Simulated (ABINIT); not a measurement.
**How the form of the self-energy moves the gap of FeAs2 (Lollingite)**

Aim: compare treatments of exchange, screening and correlation for the gap of FeAs2 (Lollingite).

Method: LDA and many-body steps on it, plane waves, in ABINIT 10.8.3.

**What was measured.**

- Gap 200 meV: transport activation gap from resistivity above 200 K; electrical resistivity, thermal activation fit; bulk crystal (single crystal grown by chemical vapor transport) (“Highly Dispersive Electron Relaxation and Colossal Thermoelectricity in the Correlated Semiconductor FeSb2”, 2013, arxiv:1309.3048).

Most raw output is cut from this account.

**1. The structure**

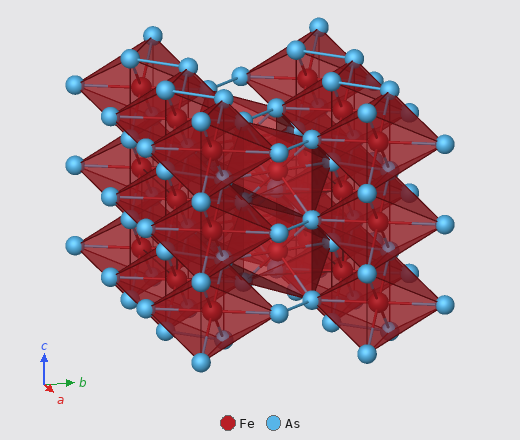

Start, viewed slightly off an axis; iron red, arsenic blue. 2×1×2 cells are drawn. Some periodic images of atoms are drawn too.

The cell and positions come from the Crystallography Open Database and are kept as given unless a step says otherwise.

**2. Empty states on the mesh, 2×2×4 mesh, 300 bands**

This step: ABINIT 10.8.3; DFT, LDA, plane waves, norm-conserving pseudopotentials.

The sums over transitions need many empty states on a uniform mesh; this step solves for them.

Contents of run.abi:

```
acell 3*1.0 Angstrom
rprim 
  5.301200000000 0.000000000000 0.000000000000
  0.000000000000 5.985800000000 0.000000000000
  0.000000000000 0.000000000000 2.882200000000
ntypat 2
znucl 26 33
natom 6
typat 1 1 2 2 2 2
xred 
  0.000000000000 0.000000000000 -0.000000000000
  0.500000000000 0.500000000000 0.500000000000
  0.176300000000 0.362400000000 -0.000000000000
  0.823700000000 0.637600000000 -0.000000000000
  0.676300000000 0.137600000000 0.500000000000
  0.323700000000 0.862400000000 0.500000000000
pp_dirpath "pseudos"
pseudos "Fe.upf, As.upf"
ecut 65
ngkpt 2 2 4
nshiftk 1
shiftk 0 0 0
kptopt 1
chksymbreak 0
iscf -2
irdden 1
istwfk *1
nband 300
nbdbuf 26
tolwfr 1e-09
nstep 60
prtvol 0
indata_prefix "in"
outdata_prefix "out"
tmpdata_prefix "tmp"
```

Launch:

```bash
OMP_NUM_THREADS=1 mpirun -n 8 abinit run.abi > log
```

Wall time 8.8 min (8 MPI ranks of Arm Neoverse V2, shared host); peak memory 1.9 GiB.

Numbers from this step:

```
gap                                                           : 0.2727 eV
k of the valence top                                          : 0, 0.5, 0.25
k of the conduction bottom                                    : 0, 0, 0.25
least direct gap                                              : 0.5777 eV
k points computed                                             : 12
lowest point of the top converged band, above the valence top : 87.7548 eV
```

On this mesh the gap is 0.273 eV.

The density comes from a self-consistent run that is not shown.

**3. Screening, 2×2×4 mesh, 148 bands, screening to 141.5 eV**

The RPA dielectric matrix is built and inverted for each q.

This step: RPA screening on LDA, plane waves, norm-conserving pseudopotentials.

Changes to run.abi since step 2:

```diff
@@ -24,10 +24,11 @@
 chksymbreak 0
-iscf -2
-irdden 1
 istwfk *1
-nband 300
-nbdbuf 26
-tolwfr 1e-09
-nstep 60
-prtvol 0
+occopt 1
+irdwfk 1
+optdriver 3
+nband 148
+ecuteps 5.2
+inclvkb 2
+awtr 1
+symchi 1
 indata_prefix "in"
@@ -35 +36,2 @@
 tmpdata_prefix "tmp"
+gwmem 10
```

It took 5.2 min on 8 MPI ranks; peak memory 3.3 GiB; 42 min of CPU time.

This step gave:

```
ε∞ with local fields, on this mesh, along the program's q direction : 26.87
the same without local fields                                       : 27.89
plasma frequency                                                    : 43.24 eV
plane waves in the screening matrix                                 : 345
```

Local fields lower ε∞ by 4 %. On a Γ-centred mesh this coarse the value itself is usually too large, while a short band sum pulls it down.

**4. G0W0, Godby-Needs plasmon pole**

The self-energy is evaluated for the states that the input lists, and the levels follow from it, in one-shot runs by the linearised quasiparticle equation.

This step: G0W0 on LDA, plane waves, norm-conserving pseudopotentials.

Changes to run.abi since step 3:

```diff
@@ -27,8 +27,21 @@
 irdwfk 1
-optdriver 3
+optdriver 4
 nband 148
+gwcalctyp 0
+ecutsigx 65
+symsigma 1
+nkptgw 4
+kptgw 
+  0.0000000000 0.5000000000 0.2500000000
+  0.0000000000 0.0000000000 0.2500000000
+  0.5000000000 0.5000000000 0.5000000000
+  0.0000000000 0.0000000000 0.0000000000
+bdgw 
+  61 64
+  61 64
+  61 64
+  61 64
 ecuteps 5.2
-inclvkb 2
-awtr 1
-symchi 1
+irdscr 1
+ppmodel 1
 indata_prefix "in"
```

Wall time 36 s (8 MPI ranks); peak memory 2.6 GiB; 4.8 min of CPU time.

Numbers from this step:

* G0W0 gap on the mesh: 0.3500 eV
* starting gap on the mesh: 0.2727 eV
* k of the valence top: 0, 0, 0
* k of the conduction bottom: 0, 0, 0.25
* Z at the valence top: 0.703
* Z at the conduction bottom: 0.722
* least direct G0W0 gap on the computed points: 0.7370 eV

The gap on the mesh goes from 0.27 eV to 0.35 eV, a correction of +0.08 eV.

**5. G0W0, Hybertsen-Louie plasmon pole**

Changes to run.abi since step 4:

```diff
@@ -45,3 +45,3 @@
 irdscr 1
-ppmodel 1
+ppmodel 2
 indata_prefix "in"
```

Elapsed: 36 s, on 8 MPI ranks; peak memory 2.5 GiB; 4.8 min of CPU time.

This step gave:

```
G0W0 gap on the mesh                         : 0.7410 eV
starting gap on the mesh                     : 0.2727 eV
k of the valence top                         : 0, 0, 0
k of the conduction bottom                   : 0, 0, 0.25
Z at the valence top                         : 0.844
Z at the conduction bottom                   : 0.851
least direct G0W0 gap on the computed points : 0.7900 eV
```

Against G0W0 in ABINIT (2×2×4 mesh, 148 bands, screening to 141.5 eV, Godby-Needs plasmon pole), the gap moves by +0.391 eV.

**6. G0W0, Engel-Farid plasmon pole**

Changes to run.abi since step 5:

```diff
@@ -45,3 +45,3 @@
 irdscr 1
-ppmodel 2
+ppmodel 4
 indata_prefix "in"
```

The job ended after 26 s (8 MPI ranks; peak memory 2.3 GiB).

Numbers from this step:

```yaml
g0w0_gap_on_the_mesh: 0.3390 eV
starting_gap_on_the_mesh: 0.2727 eV
k_of_the_valence_top: 0, 0, 0
k_of_the_conduction_bottom: 0, 0, 0.25
least_direct_g0w0_gap_on_the_computed_points: 0.7650 eV
```

Against G0W0 in ABINIT (2×2×4 mesh, 148 bands, screening to 141.5 eV, Godby-Needs plasmon pole), the gap moves by −0.011 eV.

**7. One-shot Hartree-Fock**

This step: one-shot Hartree-Fock on LDA, plane waves, norm-conserving pseudopotentials.

Changes to run.abi since step 6:

```diff
@@ -28,4 +28,4 @@
 optdriver 4
-nband 148
-gwcalctyp 0
+nband 66
+gwcalctyp 5
 ecutsigx 65
@@ -43,5 +43,4 @@
   61 64
-ecuteps 5.2
-irdscr 1
-ppmodel 4
+ixc_sigma 40
+fftgw 31
 indata_prefix "in"
@@ -49,2 +48 @@
 tmpdata_prefix "tmp"
-gwmem 10
```

Wall time 12 s (8 MPI ranks); peak memory 6.9 GiB.

Numbers from this step:

| Property | Result |
| --- | --- |
| quasiparticle gap on the mesh | 4.603 eV |
| starting gap on the mesh | 0.2727 eV |
| k of the valence top | 0, 0, 0.25 |
| k of the conduction bottom | 0, 0, 0.25 |
| least direct quasiparticle gap on the computed points | 4.603 eV |

Against G0W0 in ABINIT (2×2×4 mesh, 148 bands, screening to 141.5 eV, Godby-Needs plasmon pole), the gap moves by +4.253 eV.

**8. Screening, 2×2×4 mesh, 148 bands, screening to 141.5 eV**

This step: RPA screening on LDA, plane waves, norm-conserving pseudopotentials.

Changes to run.abi since step 7:

```diff
@@ -27,20 +27,13 @@
 irdwfk 1
-optdriver 4
-nband 66
-gwcalctyp 5
-ecutsigx 65
-symsigma 1
-nkptgw 4
-kptgw 
-  0.0000000000 0.5000000000 0.2500000000
-  0.0000000000 0.0000000000 0.2500000000
-  0.5000000000 0.5000000000 0.5000000000
-  0.0000000000 0.0000000000 0.0000000000
-bdgw 
-  61 64
-  61 64
-  61 64
-  61 64
-ixc_sigma 40
-fftgw 31
+optdriver 3
+nband 148
+ecuteps 5.2
+inclvkb 2
+awtr 1
+symchi 1
+gwcalctyp 2
+nfreqre 16
+freqremax 40 eV
+nfreqim 8
+spmeth 0
 indata_prefix "in"
@@ -48 +41,2 @@
 tmpdata_prefix "tmp"
+gwmem 10
```

Elapsed: 11 min, on 8 MPI ranks; peak memory 3.6 GiB.

Numbers from this step:

* ε∞ with local fields, on this mesh, along the program's q direction: 26.87
* the same without local fields: 27.89
* plasma frequency: 43.24 eV
* plane waves in the screening matrix: 345

**9. G0W0, contour deformation**

This step: G0W0 on LDA, plane waves, norm-conserving pseudopotentials.

Changes to run.abi since step 8:

```diff
@@ -27,13 +27,21 @@
 irdwfk 1
-optdriver 3
+optdriver 4
 nband 148
+gwcalctyp 2
+ecutsigx 65
+symsigma 1
+nkptgw 4
+kptgw 
+  0.0000000000 0.5000000000 0.2500000000
+  0.0000000000 0.0000000000 0.2500000000
+  0.5000000000 0.5000000000 0.5000000000
+  0.0000000000 0.0000000000 0.0000000000
+bdgw 
+  61 64
+  61 64
+  61 64
+  61 64
 ecuteps 5.2
-inclvkb 2
-awtr 1
-symchi 1
-gwcalctyp 2
-nfreqre 16
-freqremax 40 eV
-nfreqim 8
-spmeth 0
+irdscr 1
+gwmem 00
 indata_prefix "in"
@@ -41,2 +49 @@
 tmpdata_prefix "tmp"
-gwmem 10
```

The job ended after 32 s (8 MPI ranks; peak memory 1.9 GiB).

Numbers from this step:

| Property | Result |
| --- | --- |
| G0W0 gap on the mesh | 0.3550 eV |
| starting gap on the mesh | 0.2727 eV |
| k of the valence top | 0, 0, 0 |
| k of the conduction bottom | 0, 0, 0.25 |
| least direct G0W0 gap on the computed points | 0.6930 eV |

Against G0W0 in ABINIT (2×2×4 mesh, 148 bands, screening to 141.5 eV, Godby-Needs plasmon pole), the gap moves by +0.005 eV.

**10. The runs together**

Times are wall times on 8 MPI ranks of Arm Neoverse V2, shared host, good to a factor of about two. A run's time includes the screening step that it read.

| run | mesh | bands | screening cutoff (eV) | DFT gap (eV) | gap on the mesh (eV) | direct (eV) | ε∞ used | time |
| --- | --- | --- | --- | --- | --- | --- | --- | --- |
| G0W0, Godby-Needs plasmon pole | 2×2×4 | 148 | 141.5 | 0.273 | 0.350 | 0.737 | 26.87 | 5.8 min |
| G0W0, Hybertsen-Louie plasmon pole | 2×2×4 | 148 | 141.5 | 0.273 | 0.741 | 0.790 | 26.87 | 5.8 min |
| G0W0, Engel-Farid plasmon pole | 2×2×4 | 148 | 141.5 | 0.273 | 0.339 | 0.765 | 26.87 | 5.7 min |
| one-shot Hartree-Fock | 2×2×4 | - | - | 0.273 | 4.603 | 4.603 | - | 12 s |
| G0W0, contour deformation | 2×2×4 | 148 | 141.5 | 0.273 | 0.355 | 0.693 | 26.87 | 12 min |

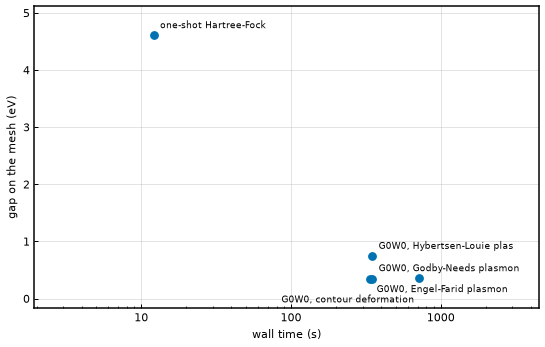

Result against wall time.

**11. Results**

| Item | Value |
| --- | --- |
| G0W0, Godby-Needs plasmon pole | 0.350 eV |
| G0W0, Hybertsen-Louie plasmon pole | 0.741 eV |
| G0W0, Engel-Farid plasmon pole | 0.339 eV |
| one-shot Hartree-Fock | 4.603 eV |
| G0W0, contour deformation | 0.355 eV |
| known limits | not at the basis limit; mesh may overstate the screening; no spin polarisation; d states lean on the start; no spin-orbit coupling; coarse k mesh |

What this shows: G0W0, Hybertsen-Louie plasmon pole: +0.391 eV against G0W0, Godby-Needs plasmon pole. G0W0, Engel-Farid plasmon pole: −0.011 eV against G0W0, Godby-Needs plasmon pole. One-shot Hartree-Fock: +4.253 eV against G0W0, Godby-Needs plasmon pole. G0W0, contour deformation: +0.005 eV against G0W0, Godby-Needs plasmon pole. Bare exchange alone opens the gap to 4.60 eV; against G0W0, correlation takes back 4.25 eV. Against experiment, by G0W0, Godby-Needs plasmon pole: the gap of 0.35 eV lies +0.15 eV from the measured 200 meV (transport, 2013). These are gaps on the mesh, at modest bands and cutoff. The calculation has static nuclei and no excitons; a measured gap holds zero-point and thermal motion, which mostly lowers it. Bands and cutoff are finite, so the gap is not at the basis limit. The miss can reach some tenths of an eV and take either sign; the mesh is an error of its own. The 2×2×4 mesh is coarse for this cell, which bears on the long-range parts of exchange and screening. For the LDA start: The RPA ε∞ on this mesh reaches over 25; with a narrow direct gap a coarse mesh can overstate it, and the correction is then too small. The runs have no spin polarisation. For a closed low-spin shell that is the natural state; where a d or f shell is open it is a constraint, and the gap is then not the crystal's own. With d states at the gap, one-shot GW leans hard on its start. The many-body steps are scalar-relativistic: spin-orbit coupling is not in them.

[Paths, hosts, dates, memory and timing lines, banners, echoed tables and standing remarks are left out of the program output.]

[Logs are printed without paths, hosts, clocks, repeated set-up lines and the standing remarks that a program may print on its own settings, such as how far it seeks lower states.]

[Runs of the session that timed out or met a known fault of the program may be left out.]

[Hosts, paths, dates, database ids (printed as entryN), source tags and the programs' standing remarks are cut or masked in the printed files.]

[G0W0 gaps are taken among the corrected bands and points alone; a level outside them can change the order at an edge.]

[Where the unnamed code stands beside ABINIT at settings called matched, ABINIT's density can come from a denser mesh and the files from another edition; pairs whose starting gaps differed by over 0.03 eV were left out, so agreement reads better than it is.]
